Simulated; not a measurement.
# ScGe+ (quintet): B2PLYP, PBE-QIDH, RPA-PBE over a scan of the distance Sc1–Ge2, def2-SVP

How well do these functionals follow the top wave-function level for ScGe+ (quintet) over a scan of the distance Sc1–Ge2?

The runs use an electronic-structure code, Gaussian basis; def2-SVP, all electrons in the functionals, frozen cores in the correlation of double hybrids and RPA.

To be run: B2PLYP, PBE-QIDH, RPA-PBE, at 2.037 Å; 2.259 Å; 2.557 Å; 2.771 Å; 3.085 Å; 3.463 Å; 4.009 Å; 4.693 Å; 5.623 Å; 6.774 Å; 8.822 Å (not every functional at every point).

55 further runs of the same task are left out: 27 for a known fault of the program, 22 that didn't finish, 6 set aside as unsound or not needed. Runs told in other sessions of the task aren't counted.

### Step 1. The geometry

The geometry derives from a PBE0/def2-TZVP stationary point (not a proven minimum). One bond is set to the value named and the two fragments are kept rigid. No spin-orbit coupling is included. The filled d shell of Ge may be among the frozen orbitals whatever the setting's name suggests.

2 atoms, charge 1, spin multiplicity 5.

Atoms are counted from 1 here; the program's logs count them from 0.

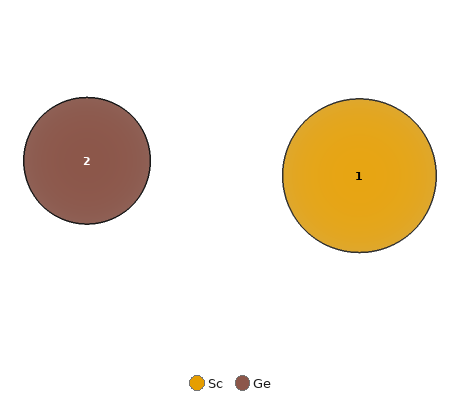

The structure; scandium amber, germanium brown; atoms are numbered from 1 in the order of the file.

Geometry (Å):

```
Sc    0.0000    0.0000    0.0000
Ge    0.0000    0.0000    3.0850
```

No dispersion term is added.

The geometry shown and the zero of energy belong to the point 3.085 Å. The yardstick, FCI, and other wave-function levels (R restricted, U unrestricted, valence and pair active spaces) come from earlier runs.

### Step 2. B2PLYP, 2.037 Å

Contents of in.yaml:

```yaml
crystal:
  periodic: [false, false, false]
  atoms:
    - {symbol: Sc, position_ang: [0.000000, 0.000000, 0.000000]}
    - {symbol: Ge, position_ang: [0.000000, 0.000000, 2.037000]}
basis:
  gaussian: {orbitals: def2-SVP}
total_charge: 1
magnetization: {spin_polarized: true, initial_magnetization: 4}
hamiltonian: {xc: {name: B2PLYP}}
correlation: {electrons: outside_noble_gas}
```

Command:

```bash
dft run in.yaml --threads 1 --pin off --events-out ev --progress --plain --max-ram 2393MiB
```

Log:

```text
Functional definition: B2PLYP
  name "B2PLYP"
  cite "Grimme, J. Chem. Phys. 124, 034108 (2006) doi:10.1063/1.2148954"
  cite "Becke, Phys. Rev. A 38, 3098 (1988) doi:10.1103/PhysRevA.38.3098"
  cite "Lee, Yang & Parr, Phys. Rev. B 37, 785 (1988) doi:10.1103/PhysRevB.37.785"
  parameter a = 0.53
  parameter c = 0.27
  exchange = (1 - a)*b88_x + a*exact_x
  correlation = (1 - c)*lyp_c + c*(mp2_os + mp2_ss)
661 factors; integrals over basis functions are off by at most 7.5e-4 eV
mean field evaluation 1: about -77177.2337 eV, gradient 1.4e1 eV
mean field evaluation 2: about -77177.2545 eV, gradient 1.4e1 eV
mean field evaluation 4: about -77178.4396 eV, gradient 2.0e0 eV
mean field evaluation 8: about -77178.4909 eV, gradient 1.7e-1 eV
mean field evaluation 16: about -77178.4922 eV, gradient 4.6e-4 eV
mean field evaluation 32: about -77178.4848 eV, gradient 8.1e-1 eV
mean field -77178.49224395 eV, -2836.2572765041 hartree, gradient 5.3e-6 eV, S^2 6.002073; 6 other end points of the search recorded, 0 dependent functions left out
23 core orbitals not correlated: weight in the atoms' cores, before any rotation towards them, 0.995 or more for the frozen orbitals, at most 0.003 for the correlated occupied ones
reference -77178.49235195 eV, -2836.2572804732 hartree; 5, 1 occupied and 35, 39 virtual orbitals, 661 factors
second order -2.65991524 eV of doubles, -0.00000000 eV of singles
Total energy: -77179.21052906 eV, -2836.2836729953 hartree
```

It took 7 s on 1 thread of Intel Xeon at 2.60GHz, shared host.

From the report: ⟨S²⟩ of the determinant 6.002 (pure quintet: 6.00).

### Step 3. B2PLYP, 2.259 Å

Edit in.yaml of step 2 so:

```diff
@@ -4,3 +4,3 @@
     - {symbol: Sc, position_ang: [0.000000, 0.000000, 0.000000]}
-    - {symbol: Ge, position_ang: [0.000000, 0.000000, 2.037000]}
+    - {symbol: Ge, position_ang: [0.000000, 0.000000, 2.259000]}
 basis:
```

Same command.

Log, cut to the lines that bear on the results:

```text
Functional definition: B2PLYP
  name "B2PLYP"
  cite "Grimme, J. Chem. Phys. 124, 034108 (2006) doi:10.1063/1.2148954"
  cite "Becke, Phys. Rev. A 38, 3098 (1988) doi:10.1103/PhysRevA.38.3098"
  cite "Lee, Yang & Parr, Phys. Rev. B 37, 785 (1988) doi:10.1103/PhysRevB.37.785"
[...]
664 factors; integrals over basis functions are off by at most 7.2e-4 eV
[...]
mean field -77179.98508463 eV, -2836.3121373871 hartree, gradient 5.7e-8 eV, S^2 6.002196; 6 other end points of the search recorded, 0 dependent functions left out
23 core orbitals not correlated: weight in the atoms' cores, before any rotation towards them, 0.998 or more for the frozen orbitals, at most 0.001 for the correlated occupied ones
reference -77179.98520347 eV, -2836.3121417546 hartree; 5, 1 occupied and 35, 39 virtual orbitals, 664 factors
second order -2.64911206 eV of doubles, -0.00000000 eV of singles
Total energy: -77180.70046372 eV, -2836.3384270841 hartree
```

Wall time 21 s (1 thread of Intel Xeon at 2.60GHz, shared host).

From the report: ⟨S²⟩ of the determinant 6.002 (pure quintet: 6.00).

### Step 4. B2PLYP, 2.557 Å

Edit in.yaml of step 3 so:

```diff
@@ -4,3 +4,3 @@
     - {symbol: Sc, position_ang: [0.000000, 0.000000, 0.000000]}
-    - {symbol: Ge, position_ang: [0.000000, 0.000000, 2.259000]}
+    - {symbol: Ge, position_ang: [0.000000, 0.000000, 2.557200]}
 basis:
```

The command is unchanged.

Log, cut to the lines that bear on the results:

```text
Functional definition: B2PLYP
  name "B2PLYP"
  cite "Grimme, J. Chem. Phys. 124, 034108 (2006) doi:10.1063/1.2148954"
  cite "Becke, Phys. Rev. A 38, 3098 (1988) doi:10.1103/PhysRevA.38.3098"
  cite "Lee, Yang & Parr, Phys. Rev. B 37, 785 (1988) doi:10.1103/PhysRevB.37.785"
[...]
664 factors; integrals over basis functions are off by at most 4.3e-4 eV
[...]
mean field -77180.51765732 eV, -2836.3317090728 hartree, gradient 8.6e-6 eV, S^2 6.002024; 8 other end points of the search recorded, 0 dependent functions left out
23 core orbitals not correlated: weight in the atoms' cores, before any rotation towards them, 0.999 or more for the frozen orbitals, at most 0.000 for the correlated occupied ones
reference -77180.51780171 eV, -2836.3317143789 hartree; 5, 1 occupied and 35, 39 virtual orbitals, 664 factors
second order -2.50099884 eV of doubles, -0.00000000 eV of singles
Total energy: -77181.19307140 eV, -2836.3565300822 hartree
```

Wall time 20 s (1 thread of Intel Xeon at 2.60GHz, shared host).

From the report: ⟨S²⟩ of the determinant 6.002 (pure quintet: 6.00).

### Step 5. B2PLYP, 2.771 Å

Edit in.yaml of step 4 so:

```diff
@@ -4,3 +4,3 @@
     - {symbol: Sc, position_ang: [0.000000, 0.000000, 0.000000]}
-    - {symbol: Ge, position_ang: [0.000000, 0.000000, 2.557200]}
+    - {symbol: Ge, position_ang: [0.000000, 0.000000, 2.771000]}
 basis:
```

Same command.

Log, cut to the lines that bear on the results:

```text
Functional definition: B2PLYP
  name "B2PLYP"
  cite "Grimme, J. Chem. Phys. 124, 034108 (2006) doi:10.1063/1.2148954"
  cite "Becke, Phys. Rev. A 38, 3098 (1988) doi:10.1103/PhysRevA.38.3098"
  cite "Lee, Yang & Parr, Phys. Rev. B 37, 785 (1988) doi:10.1103/PhysRevB.37.785"
[...]
664 factors; integrals over basis functions are off by at most 6.2e-4 eV
[...]
mean field -77180.44334734 eV, -2836.3289782314 hartree, gradient 7.3e-6 eV, S^2 6.002281; 8 other end points of the search recorded, 0 dependent functions left out
23 core orbitals not correlated: weight in the atoms' cores, before any rotation towards them, 1.000 or more for the frozen orbitals, at most 0.000 for the correlated occupied ones
reference -77180.44349233 eV, -2836.3289835595 hartree; 5, 1 occupied and 35, 39 virtual orbitals, 664 factors
second order -2.54075619 eV of doubles, -0.00000000 eV of singles
Total energy: -77181.12949650 eV, -2836.3541937478 hartree
```

It took 27 s on 1 thread of Intel Xeon at 2.60GHz, shared host.

From the report: ⟨S²⟩ of the determinant 6.002 (pure quintet: 6.00).

### Step 6. B2PLYP, 3.085 Å

Edit in.yaml of step 5 so:

```diff
@@ -4,3 +4,3 @@
     - {symbol: Sc, position_ang: [0.000000, 0.000000, 0.000000]}
-    - {symbol: Ge, position_ang: [0.000000, 0.000000, 2.771000]}
+    - {symbol: Ge, position_ang: [0.000000, 0.000000, 3.085000]}
 basis:
```

The command is unchanged.

Log, cut to the lines that bear on the results:

```text
Functional definition: B2PLYP
  name "B2PLYP"
  cite "Grimme, J. Chem. Phys. 124, 034108 (2006) doi:10.1063/1.2148954"
  cite "Becke, Phys. Rev. A 38, 3098 (1988) doi:10.1103/PhysRevA.38.3098"
  cite "Lee, Yang & Parr, Phys. Rev. B 37, 785 (1988) doi:10.1103/PhysRevB.37.785"
[...]
664 factors; integrals over basis functions are off by at most 5.6e-4 eV
[...]
mean field -77180.03593385 eV, -2836.3140060617 hartree, gradient 1.8e-6 eV, S^2 6.002725; 6 other end points of the search recorded, 0 dependent functions left out
23 core orbitals not correlated: weight in the atoms' cores, before any rotation towards them, 1.000 or more for the frozen orbitals, at most 0.000 for the correlated occupied ones
reference -77180.03606983 eV, -2836.3140110588 hartree; 5, 1 occupied and 35, 39 virtual orbitals, 664 factors
second order -2.51729349 eV of doubles, -0.00000000 eV of singles
Total energy: -77180.71573907 eV, -2836.3389884429 hartree
```

Wall time 22 s (1 thread of Intel Xeon at 2.60GHz, shared host).

From the report: ⟨S²⟩ of the determinant 6.003 (pure quintet: 6.00).

### Step 7. B2PLYP, 3.463 Å

Edit in.yaml of step 6 so:

```diff
@@ -4,3 +4,3 @@
     - {symbol: Sc, position_ang: [0.000000, 0.000000, 0.000000]}
-    - {symbol: Ge, position_ang: [0.000000, 0.000000, 3.085000]}
+    - {symbol: Ge, position_ang: [0.000000, 0.000000, 3.463000]}
 basis:
```

Same command.

Log, cut to the lines that bear on the results:

```text
Functional definition: B2PLYP
  name "B2PLYP"
  cite "Grimme, J. Chem. Phys. 124, 034108 (2006) doi:10.1063/1.2148954"
  cite "Becke, Phys. Rev. A 38, 3098 (1988) doi:10.1103/PhysRevA.38.3098"
  cite "Lee, Yang & Parr, Phys. Rev. B 37, 785 (1988) doi:10.1103/PhysRevB.37.785"
[...]
664 factors; integrals over basis functions are off by at most 3.8e-4 eV
[...]
mean field -77179.81888122 eV, -2836.3060295246 hartree, gradient 2.8e-10 eV, S^2 6.004924; 9 other end points of the search recorded, 0 dependent functions left out
23 core orbitals not correlated: weight in the atoms' cores, before any rotation towards them, 1.000 or more for the frozen orbitals, at most 0.000 for the correlated occupied ones
reference -77179.81901362 eV, -2836.3060343904 hartree; 5, 1 occupied and 35, 39 virtual orbitals, 664 factors
second order -1.65538253 eV of doubles, -0.00000000 eV of singles
Total energy: -77180.26596691 eV, -2836.3224596206 hartree
```

Wall time 90 s (1 thread of Intel Xeon at 2.60GHz, shared host); peak memory 0.25 GiB.

From the report: ⟨S²⟩ of the determinant 6.005 (pure quintet: 6.00).

From 3.085 Å: +43.4 kJ/mol.

### Step 8. B2PLYP, 4.009 Å

Edit in.yaml of step 7 so:

```diff
@@ -4,3 +4,3 @@
     - {symbol: Sc, position_ang: [0.000000, 0.000000, 0.000000]}
-    - {symbol: Ge, position_ang: [0.000000, 0.000000, 3.463000]}
+    - {symbol: Ge, position_ang: [0.000000, 0.000000, 4.009000]}
 basis:
```

Launched as before.

Log, cut to the lines that bear on the results:

```text
Functional definition: B2PLYP
  name "B2PLYP"
  cite "Grimme, J. Chem. Phys. 124, 034108 (2006) doi:10.1063/1.2148954"
  cite "Becke, Phys. Rev. A 38, 3098 (1988) doi:10.1103/PhysRevA.38.3098"
  cite "Lee, Yang & Parr, Phys. Rev. B 37, 785 (1988) doi:10.1103/PhysRevB.37.785"
[...]
664 factors; integrals over basis functions are off by at most 2.4e-4 eV
[...]
mean field -77179.64204220 eV, -2836.2995308106 hartree, gradient 2.0e-10 eV, S^2 6.004686; 10 other end points of the search recorded, 0 dependent functions left out
23 core orbitals not correlated: weight in the atoms' cores, before any rotation towards them, 1.000 or more for the frozen orbitals, at most 0.000 for the correlated occupied ones
reference -77179.64217889 eV, -2836.2995358340 hartree; 5, 1 occupied and 35, 39 virtual orbitals, 664 factors
second order -1.60080695 eV of doubles, -0.00000000 eV of singles
Total energy: -77180.07439677 eV, -2836.3154195480 hartree
```

It took 92 s on 1 thread of Intel Xeon at 2.60GHz, shared host; peak memory 0.26 GiB.

From the report: ⟨S²⟩ of the determinant 6.005 (pure quintet: 6.00).

From 3.085 Å: +61.9 kJ/mol.

### Step 9. B2PLYP, 4.693 Å

Edit in.yaml of step 8 so:

```diff
@@ -4,3 +4,3 @@
     - {symbol: Sc, position_ang: [0.000000, 0.000000, 0.000000]}
-    - {symbol: Ge, position_ang: [0.000000, 0.000000, 4.009000]}
+    - {symbol: Ge, position_ang: [0.000000, 0.000000, 4.693000]}
 basis:
```

The command is unchanged.

Log, cut to the lines that bear on the results:

```text
Functional definition: B2PLYP
  name "B2PLYP"
  cite "Grimme, J. Chem. Phys. 124, 034108 (2006) doi:10.1063/1.2148954"
  cite "Becke, Phys. Rev. A 38, 3098 (1988) doi:10.1103/PhysRevA.38.3098"
  cite "Lee, Yang & Parr, Phys. Rev. B 37, 785 (1988) doi:10.1103/PhysRevB.37.785"
[...]
664 factors; integrals over basis functions are off by at most 1.4e-4 eV
[...]
mean field -77179.42761317 eV, -2836.2916506890 hartree, gradient 1.5e-10 eV, S^2 6.004461; 9 other end points of the search recorded, 0 dependent functions left out
23 core orbitals not correlated: weight in the atoms' cores, before any rotation towards them, 1.000 or more for the frozen orbitals, at most 0.000 for the correlated occupied ones
reference -77179.42775705 eV, -2836.2916559765 hartree; 5, 1 occupied and 35, 39 virtual orbitals, 664 factors
second order -1.55381548 eV of doubles, -0.00000000 eV of singles
Total energy: -77179.84728723 eV, -2836.3070734262 hartree
```

Wall time 2.5 min (1 thread of Intel Xeon at 2.60GHz, shared host); peak memory 0.26 GiB.

From the report: ⟨S²⟩ of the determinant 6.004 (pure quintet: 6.00).

From 3.085 Å: +83.8 kJ/mol.

### Step 10. PBE-QIDH, 2.037 Å

Contents of in.yaml:

```yaml
crystal:
  periodic: [false, false, false]
  atoms:
    - {symbol: Sc, position_ang: [0.000000, 0.000000, 0.000000]}
    - {symbol: Ge, position_ang: [0.000000, 0.000000, 2.037000]}
basis:
  gaussian: {orbitals: def2-SVP}
total_charge: 1
magnetization: {spin_polarized: true, initial_magnetization: 4}
hamiltonian: {xc: {name: PBE-QIDH}}
correlation: {electrons: outside_noble_gas}
```

The command is unchanged.

Log, cut to the lines that bear on the results:

```text
Functional definition: PBE-QIDH
  name "PBE-QIDH"
  cite "Brémond, Sancho-García, Pérez-Jiménez & Adamo, J. Chem. Phys. 141, 031101 (2014) doi:10.1063/1.4890314"
  cite "Perdew, Burke & Ernzerhof, Phys. Rev. Lett. 77, 3865 (1996) doi:10.1103/PhysRevLett.77.3865"
[...]
661 factors; integrals over basis functions are off by at most 7.5e-4 eV
[...]
mean field -77168.03218290 eV, -2835.8728763509 hartree, gradient 2.2e-6 eV, S^2 6.003303; 6 other end points of the search recorded, 0 dependent functions left out
23 core orbitals not correlated: weight in the atoms' cores, before any rotation towards them, 0.995 or more for the frozen orbitals, at most 0.003 for the correlated occupied ones
reference -77168.03219242 eV, -2835.8728767006 hartree; 5, 1 occupied and 35, 39 virtual orbitals, 661 factors
second order -2.29856929 eV of doubles, -0.00000000 eV of singles
Total energy: -77168.79838219 eV, -2835.9010336552 hartree
```

Run time: 9.5 s. Hardware: 1 thread of Intel Xeon at 2.60GHz, shared host.

From the report: ⟨S²⟩ of the determinant 6.003 (pure quintet: 6.00).

### Step 11. PBE-QIDH, 2.259 Å

Edit in.yaml of step 10 so:

```diff
@@ -4,3 +4,3 @@
     - {symbol: Sc, position_ang: [0.000000, 0.000000, 0.000000]}
-    - {symbol: Ge, position_ang: [0.000000, 0.000000, 2.037000]}
+    - {symbol: Ge, position_ang: [0.000000, 0.000000, 2.259000]}
 basis:
```

Same command.

Log, cut to the lines that bear on the results:

```text
Functional definition: PBE-QIDH
  name "PBE-QIDH"
  cite "Brémond, Sancho-García, Pérez-Jiménez & Adamo, J. Chem. Phys. 141, 031101 (2014) doi:10.1063/1.4890314"
  cite "Perdew, Burke & Ernzerhof, Phys. Rev. Lett. 77, 3865 (1996) doi:10.1103/PhysRevLett.77.3865"
[...]
664 factors; integrals over basis functions are off by at most 7.2e-4 eV
[...]
mean field -77169.53240682 eV, -2835.9280085627 hartree, gradient 6.2e-8 eV, S^2 6.003725; 6 other end points of the search recorded, 0 dependent functions left out
23 core orbitals not correlated: weight in the atoms' cores, before any rotation towards them, 0.998 or more for the frozen orbitals, at most 0.001 for the correlated occupied ones
reference -77169.53241779 eV, -2835.9280089659 hartree; 5, 1 occupied and 35, 39 virtual orbitals, 664 factors
second order -2.24556485 eV of doubles, -0.00000000 eV of singles
Total energy: -77170.28093940 eV, -2835.9555166279 hartree
```

Wall time 23 s (1 thread of Intel Xeon at 2.60GHz, shared host).

From the report: ⟨S²⟩ of the determinant 6.004 (pure quintet: 6.00).

### Step 12. PBE-QIDH, 2.557 Å

Edit in.yaml of step 11 so:

```diff
@@ -4,3 +4,3 @@
     - {symbol: Sc, position_ang: [0.000000, 0.000000, 0.000000]}
-    - {symbol: Ge, position_ang: [0.000000, 0.000000, 2.259000]}
+    - {symbol: Ge, position_ang: [0.000000, 0.000000, 2.557200]}
 basis:
```

Same command.

Log, cut to the lines that bear on the results:

```text
Functional definition: PBE-QIDH
  name "PBE-QIDH"
  cite "Brémond, Sancho-García, Pérez-Jiménez & Adamo, J. Chem. Phys. 141, 031101 (2014) doi:10.1063/1.4890314"
  cite "Perdew, Burke & Ernzerhof, Phys. Rev. Lett. 77, 3865 (1996) doi:10.1103/PhysRevLett.77.3865"
[...]
664 factors; integrals over basis functions are off by at most 4.3e-4 eV
[...]
mean field -77170.09967403 eV, -2835.9488552484 hartree, gradient 8.8e-6 eV, S^2 6.003394; 8 other end points of the search recorded, 0 dependent functions left out
23 core orbitals not correlated: weight in the atoms' cores, before any rotation towards them, 0.999 or more for the frozen orbitals, at most 0.000 for the correlated occupied ones
reference -77170.09969048 eV, -2835.9488558530 hartree; 5, 1 occupied and 35, 39 virtual orbitals, 664 factors
second order -2.12726141 eV of doubles, -0.00000000 eV of singles
Total energy: -77170.80877762 eV, -2835.9749143246 hartree
```

Wall time 20 s (1 thread of Intel Xeon at 2.60GHz, shared host).

From the report: ⟨S²⟩ of the determinant 6.003 (pure quintet: 6.00).

### Step 13. PBE-QIDH, 2.771 Å

Edit in.yaml of step 12 so:

```diff
@@ -4,3 +4,3 @@
     - {symbol: Sc, position_ang: [0.000000, 0.000000, 0.000000]}
-    - {symbol: Ge, position_ang: [0.000000, 0.000000, 2.557200]}
+    - {symbol: Ge, position_ang: [0.000000, 0.000000, 2.771000]}
 basis:
```

Same command.

Log, cut to the lines that bear on the results:

```text
Functional definition: PBE-QIDH
  name "PBE-QIDH"
  cite "Brémond, Sancho-García, Pérez-Jiménez & Adamo, J. Chem. Phys. 141, 031101 (2014) doi:10.1063/1.4890314"
  cite "Perdew, Burke & Ernzerhof, Phys. Rev. Lett. 77, 3865 (1996) doi:10.1103/PhysRevLett.77.3865"
[...]
664 factors; integrals over basis functions are off by at most 6.2e-4 eV
[...]
mean field -77170.00177631 eV, -2835.9452575736 hartree, gradient 3.0e-6 eV, S^2 6.004093; 8 other end points of the search recorded, 0 dependent functions left out
23 core orbitals not correlated: weight in the atoms' cores, before any rotation towards them, 1.000 or more for the frozen orbitals, at most 0.000 for the correlated occupied ones
reference -77170.00179205 eV, -2835.9452581520 hartree; 5, 1 occupied and 35, 39 virtual orbitals, 664 factors
second order -2.13089760 eV of doubles, -0.00000000 eV of singles
Total energy: -77170.71209125 eV, -2835.9713611662 hartree
```

Wall time 25 s (1 thread of Intel Xeon at 2.60GHz, shared host).

From the report: ⟨S²⟩ of the determinant 6.004 (pure quintet: 6.00).

### Step 14. PBE-QIDH, 3.085 Å

Edit in.yaml of step 13 so:

```diff
@@ -4,3 +4,3 @@
     - {symbol: Sc, position_ang: [0.000000, 0.000000, 0.000000]}
-    - {symbol: Ge, position_ang: [0.000000, 0.000000, 2.771000]}
+    - {symbol: Ge, position_ang: [0.000000, 0.000000, 3.085000]}
 basis:
```

The command is unchanged.

Log, cut to the lines that bear on the results:

```text
Functional definition: PBE-QIDH
  name "PBE-QIDH"
  cite "Brémond, Sancho-García, Pérez-Jiménez & Adamo, J. Chem. Phys. 141, 031101 (2014) doi:10.1063/1.4890314"
  cite "Perdew, Burke & Ernzerhof, Phys. Rev. Lett. 77, 3865 (1996) doi:10.1103/PhysRevLett.77.3865"
[...]
664 factors; integrals over basis functions are off by at most 5.6e-4 eV
[...]
mean field -77169.54974249 eV, -2835.9286456371 hartree, gradient 6.3e-6 eV, S^2 6.005480; 6 other end points of the search recorded, 0 dependent functions left out
23 core orbitals not correlated: weight in the atoms' cores, before any rotation towards them, 1.000 or more for the frozen orbitals, at most 0.000 for the correlated occupied ones
reference -77169.54975690 eV, -2835.9286461665 hartree; 5, 1 occupied and 35, 39 virtual orbitals, 664 factors
second order -2.07549687 eV of doubles, -0.00000000 eV of singles
Total energy: -77170.24158919 eV, -2835.9540705342 hartree
```

It took 19 s on 1 thread of Intel Xeon at 2.60GHz, shared host.

From the report: ⟨S²⟩ of the determinant 6.005 (pure quintet: 6.00).

### Step 15. PBE-QIDH, 3.463 Å

Edit in.yaml of step 14 so:

```diff
@@ -4,3 +4,3 @@
     - {symbol: Sc, position_ang: [0.000000, 0.000000, 0.000000]}
-    - {symbol: Ge, position_ang: [0.000000, 0.000000, 3.085000]}
+    - {symbol: Ge, position_ang: [0.000000, 0.000000, 3.463000]}
 basis:
```

Same command.

Log, cut to the lines that bear on the results:

```text
Functional definition: PBE-QIDH
  name "PBE-QIDH"
  cite "Brémond, Sancho-García, Pérez-Jiménez & Adamo, J. Chem. Phys. 141, 031101 (2014) doi:10.1063/1.4890314"
  cite "Perdew, Burke & Ernzerhof, Phys. Rev. Lett. 77, 3865 (1996) doi:10.1103/PhysRevLett.77.3865"
[...]
664 factors; integrals over basis functions are off by at most 3.8e-4 eV
[...]
mean field -77169.28360098 eV, -2835.9188651169 hartree, gradient 2.8e-6 eV, S^2 6.007292; 9 other end points of the search recorded, 0 dependent functions left out
23 core orbitals not correlated: weight in the atoms' cores, before any rotation towards them, 1.000 or more for the frozen orbitals, at most 0.000 for the correlated occupied ones
reference -77169.28361359 eV, -2835.9188655805 hartree; 5, 1 occupied and 35, 39 virtual orbitals, 664 factors
second order -1.48357976 eV of doubles, -0.00000000 eV of singles
Total energy: -77169.77814018 eV, -2835.9370390973 hartree
```

Wall time 58 s (1 thread of Intel Xeon at 2.60GHz, shared host).

From the report: ⟨S²⟩ of the determinant 6.007 (pure quintet: 6.00).

From 3.085 Å: +44.7 kJ/mol.

(Part 1 of 2 ends here.)
